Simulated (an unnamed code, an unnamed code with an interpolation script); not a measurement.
# SnO2 (Cassiterite): quasiparticle bands by Wannier interpolation

Wanted: quasiparticle gap and band widths of SnO2 (Cassiterite) over the whole zone.

Program: the unnamed code. Level of theory: LDA, Wannier functions and G0W0, plane waves, PAW. Results are calculated unless marked as measured.

**Experimental background.**

- Gap 3.6 eV: experimental gap quoted from earlier work; bulk crystal (quoted in “Study on the Photocatalytic Properties of Flower-Shaped SnO2”, 2022, pmc:9565917).

Report form: the programs' logs are mostly left out.

### Step 1. The structure

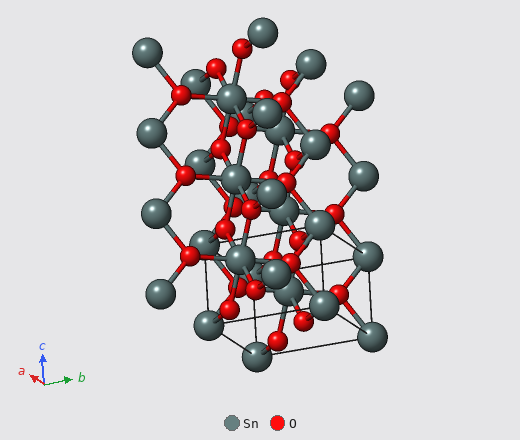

Start, viewed from a free direction; tin teal, oxygen red. 2×1×3 cells are drawn. Some periodic images of atoms are drawn too.

The cell and positions come from the Crystallography Open Database and are kept as given unless a step says otherwise.

### Step 2. LDA bands

Levels along a band path, at the cheap level, show where the edges lie and whether the meshes to come will hold them.

This step: DFT, LDA, plane waves, PAW; PAW set soft_1.

Input file input.yaml:

```yaml
crystal:
  lattice:
    - [4.738, 0.0, 0.0]
    - [0.0, 4.738, 0.0]
    - [0.0, 0.0, 3.1865]
  atoms:
    - { symbol: Sn, position: [0.0, 0.0, 0.0] }
    - { symbol: Sn, position: [0.5, 0.5, 0.5] }
    - { symbol: O, position: [0.3071, 0.3071, 0.0] }
    - { symbol: O, position: [0.1929, 0.8071, 0.5] }
    - { symbol: O, position: [0.6929, 0.6929, 0.0] }
    - { symbol: O, position: [0.8071, 0.1929, 0.5] }
kpoints:
  mp_grid: { grid: [4, 4, 6] }
  band_path:
    path:
      - [[0.0, 0.0, 0.0], [0.0, 0.5, 0.0], [0.5, 0.5, 0.0], [0.0, 0.0, 0.0], [0.0, 0.0, 0.5], [0.0, 0.5, 0.5], [0.5, 0.5, 0.5], [0.0, 0.0, 0.5]]
      - [[0.0, 0.5, 0.0], [0.0, 0.5, 0.5]]
      - [[0.5, 0.5, 0.0], [0.5, 0.5, 0.5]]
    npoints: 10
hamiltonian:
  xc: lda
  pseudopotentials: { kind: paw, paw: { folder: soft_1 }, xc_functional: pbe }
scf:
  occupations: { method: fermi_dirac, width: 0.02 }
  n_extra_bands: 38
output:
  eigenvalues: true
  fatbands: true
  write_density: true
  write_potential: true
  elf: true
  volumetric_format: npy
```

Command:

```sh
$ dft run input.yaml --threads 3 --pin off --max-ram 92160MiB --backend cuda --events-out ev --progress --plain --runs-dir out --devices 1 --max-vram 13GiB
```

The job ended after 15 s (1 × NVIDIA H100 80GB HBM3 (shared by 6 runs) with 3 threads of AMD EPYC 7R13 (Zen 3), shared host; peak memory 0.92 GiB; 14 s of CPU time).

This step gave:

- filled bands: 26
- gap: 1.140 eV
- valence top at: Γ
- conduction bottom at: Γ
- least direct gap: 1.140 eV

The gap is direct, at Γ.

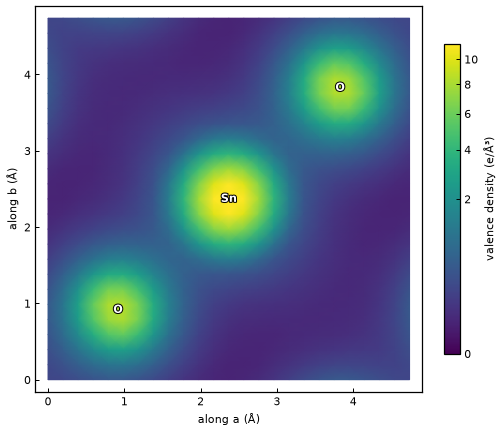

Valence density in the ab plane at fractional z = 0.000, with atoms of Sn and O within 0.2 Å of it. It is the smooth field of the valence electrons, not physical close to the nuclei. The map starts off the cell's origin, so that atoms lie inside it. The colour scale is stretched toward low values.

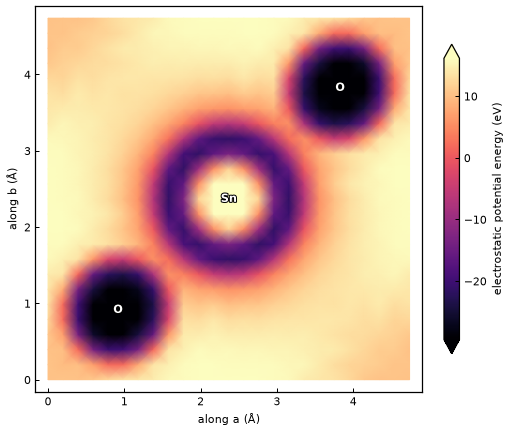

Electrostatic potential energy in the ab plane at fractional z = 0.000, with atoms of Sn and O within 0.2 Å of it. With pseudopotentials it is smooth inside the atoms' cores, unlike the true potential. The map starts off the cell's origin, so that atoms lie inside it.

### Step 3. Wannier functions (O:2p Sn:5s Sn:5p) on 8×8×12

Localised functions give a small Hamiltonian that interpolates between mesh points at no cost.

This step: maximally localised Wannier functions, LDA, plane waves, PAW; PAW set soft_1.

input.yaml, the sections that differ from step 2:

```yaml
kpoints:
  mp_grid: { grid: [4, 4, 6] }
scf:
  occupations: { method: fixed }
  n_extra_bands: 38
output:
  wannier:
    kmesh: [8, 8, 12]
    projections:
      - { species: O, l: p, shell: 2 }
      - { species: Sn, l: s, shell: 5 }
      - { species: Sn, l: p, shell: 5 }
    minimise: true
    write_hr: true
    seedname: w
    conv_tol: 1.0e-06
    max_iter: 20000
    stability_check: false
    disentanglement:
      window: [0.77, 24.67]
      frozen_window: [0.77, 14.34]
      conv_tol: 1.0e-08
# crystal, hamiltonian: as in step 2
```

The job ended after 33 s (1 × NVIDIA H100 80GB HBM3 (shared by 6 runs) with 3 threads; peak memory 1.3 GiB; 35 s of CPU time).

w.win, one line in 2:

```text
! dft wannier90 interface
! states of the run's bands (counted from 1): 1-40
num_wann  = 20
conv_tol = 1e-6
dis_win_min = 0.77
dis_froz_min = 0.77
dis_num_iter = 10000
guiding_centres = true

Ang
                      0.0                    4.738                      0.0
end unit_cell_cart
begin atoms_frac
Sn                       0.5                      0.5                      0.5
O                     0.1929                   0.8071                      0.5
O                     0.8071                   0.1929                      0.5
```

This step gave:

* gauge-invariant spread: 22.59 Å²
* diagonal spread: 8.47e-4 Å²
* off-diagonal spread: 5.758 Å²
* total spread: 28.35 Å²
* least projectability: 0.3205
* localisation steps: 53
* disentanglement steps: 262
* r.m.s. interpolation error: 4.84e-4 eV
* r.m.s. error near the gap: 6.97e-4 eV

Near the gap the model misses directly solved bands by 0.7 meV r.m.s. and by 8 meV at most in the window tested. This tests the starting bands, not the corrections carried with them.

Wannier functions, by row:

| function | x (Å) | y (Å) | z (Å) | spread (Å²) | nearest atom | distance (Å) |
| --- | --- | --- | --- | --- | --- | --- |
| 1 | 1.459 | 1.459 | 0 | 0.7 | O3 | 0.006 |
| 2 | 1.446 | 1.462 | 0 | 0.761 | O3 | 0.012 |
| 3 | 1.462 | 1.446 | 0 | 0.761 | O3 | 0.012 |
| 4 | 0.91 | 3.828 | 1.593 | 0.7 | O4 | 0.006 |
| 5 | 0.923 | 3.831 | 1.593 | 0.761 | O4 | 0.012 |
| 6 | 0.907 | 3.815 | 1.593 | 0.761 | O4 | 0.012 |
| 7 | 3.279 | 3.279 | 0 | 0.7 | O5 | 0.006 |
| 8 | 3.292 | 3.276 | 0 | 0.761 | O5 | 0.012 |
| 9 | 3.276 | 3.292 | 0 | 0.761 | O5 | 0.012 |
| 10 | 3.828 | 0.91 | 1.593 | 0.7 | O6 | 0.006 |
| 11 | 3.815 | 0.907 | 1.593 | 0.761 | O6 | 0.012 |
| 12 | 3.831 | 0.923 | 1.593 | 0.761 | O6 | 0.012 |
| 13 | 0 | 0 | 0 | 1.737 | Sn1 | 0 |
| 14 | 2.369 | 2.369 | 1.593 | 1.737 | Sn2 | 0 |
| 15 | 0 | 0 | 0 | 2.847 | Sn1 | 0 |
| 16 | 0 | 0 | 0 | 2.574 | Sn1 | 0 |
| 17 | 0 | 0 | 0 | 2.574 | Sn1 | 0 |
| 18 | 2.369 | 2.369 | 1.593 | 2.847 | Sn2 | 0 |
| 19 | 2.369 | 2.369 | 1.593 | 2.574 | Sn2 | 0 |
| 20 | 2.369 | 2.369 | 1.593 | 2.574 | Sn2 | 0 |

Frozen up to 5.14 eV; above it the model need not follow the bands. The electronic bands at the labelled points (eV, zero at the valence-band top):

| point | band 23 | band 24 | band 25 | band 26 | band 27 | band 28 | band 29 | band 30 |
| --- | --- | --- | --- | --- | --- | --- | --- | --- |
| Γ | -1.25 | -0.80 | -0.80 | 0.00 | 1.14 | 6.12 | 6.12 | 6.43 |
| X | -1.21 | -1.21 | -0.65 | -0.65 | 4.29 | 4.29 | 6.95 | 6.95 |
| M | -1.33 | -1.33 | -0.91 | -0.91 | 4.66 | 4.66 | 7.33 | 7.33 |
| Γ | -1.25 | -0.80 | -0.80 | 0.00 | 1.14 | 6.12 | 6.12 | 6.43 |
| Z | -1.70 | -1.70 | -1.28 | -1.28 | 6.17 | 6.17 | 10.32 | 10.32 |
| R | -1.12 | -1.12 | -0.72 | -0.72 | 6.49 | 6.49 | 7.85 | 7.85 |
| A | -0.99 | -0.99 | -0.84 | -0.84 | 4.72 | 4.72 | 8.60 | 8.60 |
| Z | -1.70 | -1.70 | -1.28 | -1.28 | 6.17 | 6.17 | 10.32 | 10.32 |
| jump to X | -1.21 | -1.21 | -0.65 | -0.65 | 4.29 | 4.29 | 6.95 | 6.95 |
| R | -1.12 | -1.12 | -0.72 | -0.72 | 6.49 | 6.49 | 7.85 | 7.85 |
| jump to M | -1.33 | -1.33 | -0.91 | -0.91 | 4.66 | 4.66 | 7.33 | 7.33 |
| A | -0.99 | -0.99 | -0.84 | -0.84 | 4.72 | 4.72 | 8.60 | 8.60 |

The same for Kohn-Sham, solved directly:

| point | band 23 | band 24 | band 25 | band 26 | band 27 | band 28 | band 29 | band 30 |
| --- | --- | --- | --- | --- | --- | --- | --- | --- |
| Γ | -1.25 | -0.80 | -0.80 | 0.00 | 1.14 | 5.91 | 6.12 | 6.12 |
| X | -1.21 | -1.21 | -0.65 | -0.65 | 4.29 | 4.29 | 6.84 | 6.84 |
| M | -1.33 | -1.33 | -0.91 | -0.91 | 4.66 | 4.66 | 7.31 | 7.31 |
| Γ | -1.25 | -0.80 | -0.80 | 0.00 | 1.14 | 5.91 | 6.12 | 6.12 |
| Z | -1.70 | -1.70 | -1.28 | -1.28 | 6.02 | 6.02 | 9.52 | 9.52 |
| R | -1.12 | -1.12 | -0.72 | -0.72 | 6.29 | 6.29 | 7.85 | 7.85 |
| A | -0.99 | -0.99 | -0.84 | -0.84 | 4.72 | 4.72 | 8.60 | 8.60 |
| Z | -1.70 | -1.70 | -1.28 | -1.28 | 6.02 | 6.02 | 9.52 | 9.52 |
| X | -1.21 | -1.21 | -0.65 | -0.65 | 4.29 | 4.29 | 6.84 | 6.84 |
| R | -1.12 | -1.12 | -0.72 | -0.72 | 6.29 | 6.29 | 7.85 | 7.85 |
| M | -1.33 | -1.33 | -0.91 | -0.91 | 4.66 | 4.66 | 7.31 | 7.31 |
| A | -0.99 | -0.99 | -0.84 | -0.84 | 4.72 | 4.72 | 8.60 | 8.60 |

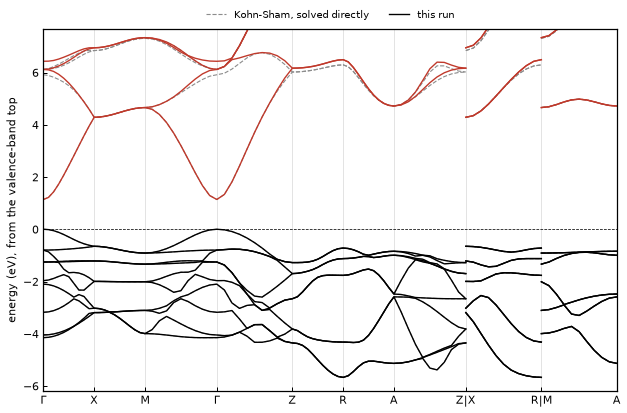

Electronic bands along the path; lines of filled and empty bands in two colours; dashed: Kohn-Sham, solved directly.

### Step 4. G0W0 at every point of the mesh: 4×4×6 mesh, 328 empty bands, screening to 160 eV, PAW set soft_1 files

Now the one-shot GW correction: screening in the RPA, then the self-energy of the levels asked for.

This step: G0W0 on LDA, plane waves, PAW; PAW set soft_1.

input.yaml, the sections that differ from step 3:

```yaml
scf:
  occupations: { method: fixed }
gw:
  n_empty_bands: 328
  ecut_chi: 160.0
  qp_bands: [v12, c2]
  screening: { model: contour_deformation }
# crystal, kpoints, hamiltonian: as in step 3
# output: removed
```

Wall time 70 s (1 × NVIDIA H100 80GB HBM3 (shared by 6 runs) with 3 threads); peak memory 1.4 GiB.

Numbers from this step:

```yaml
bands_summed: 354
rpa_eps_infinity_on_this_mesh_eigenvalues: 4.538, 4.538, 4.733
plane_waves_in_the_screening_matrix: 315
q_points_in_the_mesh: 96
g0w0_gap_on_the_mesh: 2.822 eV
k_of_the_valence_top: 0, 0, 0
k_of_the_conduction_bottom: 0, 0, 0
starting_gap_on_the_mesh: 1.139 eV
z_at_the_valence_top: 0.7480
z_at_the_conduction_bottom: 0.8195
least_direct_g0w0_gap_on_the_computed_points: 2.822 eV
```

The gap on the mesh goes from 1.14 eV to 2.82 eV, a correction of +1.68 eV. Between the two edge states, bare exchange in place of the xc potential would open the gap by 10.29 eV, and correlation takes back 8.61 eV.

### Step 5. Interpolating the corrections

A script adds the corrections, carried to the Wannier functions and back, to the LDA levels, along the path and on a 13×13×18 mesh.

```
G0W0 gap over the zone     : 2.822 eV
valence top at             : Γ
conduction bottom at       : Γ
starting gap over the zone : 1.14 eV
least direct G0W0 gap      : 2.822 eV
G0W0 gap on the mesh       : 2.822 eV
valence width, start       : 8.275 eV
valence width, G0W0        : 8.234 eV
gap by a rigid shift       : 2.823 eV
```

Levels solved directly plus the interpolated quasiparticle correction. Limits: finite bands, cutoff and mesh; no spin-orbit coupling. Quasiparticle bands along the path, in eV, zero at the valence-band top of each set:

| point | band 23 | band 24 | band 25 | band 26 | band 27 |
| --- | --- | --- | --- | --- | --- |
| Γ | -1.13 | -0.73 | -0.73 | 0.00 | 2.82 |
| X | -1.07 | -1.07 | -0.64 | -0.64 | 6.24 |
| M | -1.23 | -1.23 | -1.00 | -1.00 | 6.70 |
| Γ | -1.13 | -0.73 | -0.73 | 0.00 | 2.82 |
| Z | -1.86 | -1.86 | -1.38 | -1.38 | 8.24 |
| R | -1.20 | -1.20 | -0.59 | -0.59 | 8.56 |
| A | -1.02 | -1.02 | -0.92 | -0.92 | 6.79 |
| Z | -1.86 | -1.86 | -1.38 | -1.38 | 8.24 |
| jump to X | -1.07 | -1.07 | -0.64 | -0.64 | 6.24 |
| R | -1.20 | -1.20 | -0.59 | -0.59 | 8.56 |
| jump to M | -1.23 | -1.23 | -1.00 | -1.00 | 6.70 |
| A | -1.02 | -1.02 | -0.92 | -0.92 | 6.79 |

The same for LDA:

| point | band 23 | band 24 | band 25 | band 26 | band 27 |
| --- | --- | --- | --- | --- | --- |
| Γ | -1.25 | -0.80 | -0.80 | 0.00 | 1.14 |
| X | -1.21 | -1.21 | -0.65 | -0.65 | 4.29 |
| M | -1.33 | -1.33 | -0.91 | -0.91 | 4.66 |
| Γ | -1.25 | -0.80 | -0.80 | 0.00 | 1.14 |
| Z | -1.70 | -1.70 | -1.28 | -1.28 | 6.02 |
| R | -1.12 | -1.12 | -0.72 | -0.72 | 6.29 |
| A | -0.99 | -0.99 | -0.84 | -0.84 | 4.72 |
| Z | -1.70 | -1.70 | -1.28 | -1.28 | 6.02 |
| X | -1.21 | -1.21 | -0.65 | -0.65 | 4.29 |
| R | -1.12 | -1.12 | -0.72 | -0.72 | 6.29 |
| M | -1.33 | -1.33 | -0.91 | -0.91 | 4.66 |
| A | -0.99 | -0.99 | -0.84 | -0.84 | 4.72 |

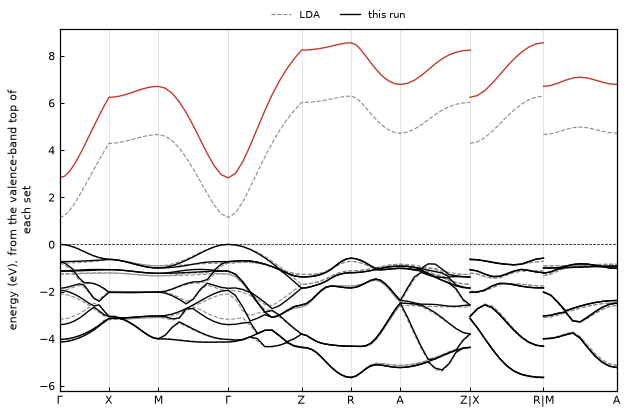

Quasiparticle bands along the path; lines of filled and empty bands in two colours; dashed: LDA.

Minima of the lowest conduction band, from levels solved directly at the displaced points, plus the interpolated correction; masses are left empty at degenerate points, on flat bands and where the interpolated correction rules the curvature; G0W0 masses are rough. Conduction valleys, by row:

| point | k (reciprocal lattice) | valleys in the zone | G0W0 level above the valence top (eV) | LDA level above the valence top (eV) | G0W0 principal masses (m_e) | LDA principal masses (m_e) |
| --- | --- | --- | --- | --- | --- | --- |
| Γ | 0.000 0.000 0.000 | 1 | 2.822 | 1.14 | 0.191 0.235 0.235 | 0.181 0.205 0.205 |

Second differences of levels solved directly at the displaced points, plus the interpolated correction, at the quasiparticle band edges; no spin-orbit coupling; left empty where the band is flat or the interpolated correction rules the curvature. Effective masses, by row:

| carrier | point | Cartesian direction | band | LDA mass (m_e) | G0W0 mass (m_e) |
| --- | --- | --- | --- | --- | --- |
| hole | Γ | 100 | 26 | 1.244 | 1.16 |
| hole | Γ | 010 | 26 | 1.244 | 1.16 |
| hole | Γ | 001 | 26 | 1.701 | 1.518 |
| hole | Γ | 110 | 26 | 1.244 | 1.159 |
| hole | Γ | 111 | 26 | 1.366 | 1.259 |
| electron | Γ | 100 | 27 | 0.204 | 0.234 |
| electron | Γ | 010 | 27 | 0.204 | 0.234 |
| electron | Γ | 001 | 27 | 0.18 | 0.19 |
| electron | Γ | 110 | 27 | 0.204 | 0.234 |
| electron | Γ | 111 | 27 | 0.196 | 0.218 |

(Part 1 of 2 ends here.)

[Paths, hosts, dates, memory and timing lines, banners, echoed tables and standing remarks are left out of the program output.]

[Logs are printed without paths, hosts, clocks, repeated set-up lines and the standing remarks that a program may print on its own settings, such as how far it seeks lower states.]

[Runs of the session that timed out or met a known fault of the program may be left out.]

[Hosts, paths, dates, database ids (printed as entryN), source tags and the programs' standing remarks are cut or masked in the printed files.]
